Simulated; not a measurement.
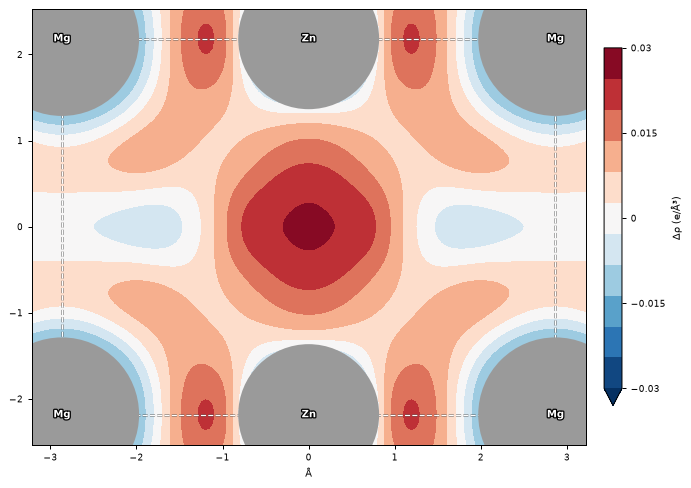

*MgZn$_{3}$. Density of the crystal less the densities of its Mg sublattice and of the rest (Zn), each computed alone with the atoms in place (the rest without spin, the Mg sublattice without): a map on the (010) plane of the conventional cell, with grey discs over the atomic cores. Cores are masked to 0.9 Å (Mg) and 0.8 Å (Zn).*

Space group P6_3/mmc. The cell comes from a database of computed structures, not from a measurement.

Computed with DFT r2SCAN, scalar-relativistic, plane waves, PAW.

Core electrons are frozen (PAW), so the fields are smoothed inside the atomic spheres.

```xyz
8
Lattice="5.7324 0.0000 0.0000 -2.8662 4.9644 0.0000 0.0000 0.0000 4.3656" Properties=species:S:1:pos:R:3 pbc="T T T"
Mg    2.8662    1.6548    3.2742
Mg    0.0000    3.3096    1.0914
Zn    1.4892    4.1694    3.2742
Zn    0.0000    1.5901    3.2742
Zn   -1.4892    4.1694    3.2742
Zn    2.8662    3.3744    1.0914
Zn    4.3554    0.7950    1.0914
Zn    1.3770    0.7950    1.0914
```

What does the difference density show?

Answer. Over the whole cell, outside the masked cores, the largest gain, 0.03 e/Å³, lies 1.6 Å from a zinc nucleus and 1.6 Å from a magnesium one, and the largest loss lies at the edge of the masked core of Mg.
- About 0.3 e is rearranged for each Mg atom.
- By Bader's partition Mg carries +1.59 e, so it gives electrons to the rest. Among metals such charges hang on how the charge between the atoms is shared out.

How much energy binds the Mg sublattice to the rest, with both frozen?

Answer. E(crystal) − E(Mg sublattice) − E(rest) is −2.3 eV for each Mg atom (negative: bound). The references are the frozen sublattices, not the elements, so this isn't a formation energy. A moment in a sublattice run without spin would make it less negative.

Time and hardware: 3 timed runs behind this (inputs of 2 to 8 atoms) took 16 s to 1.8 min of wall time each, on 2 threads of Arm Neoverse N1. Launch command: `dft run input.yaml --threads 2 --pin off --max-ram 4096MiB --backend cpu --events-out ev --progress --plain --runs-dir out`. The hosts were shared, and the program was a development build.
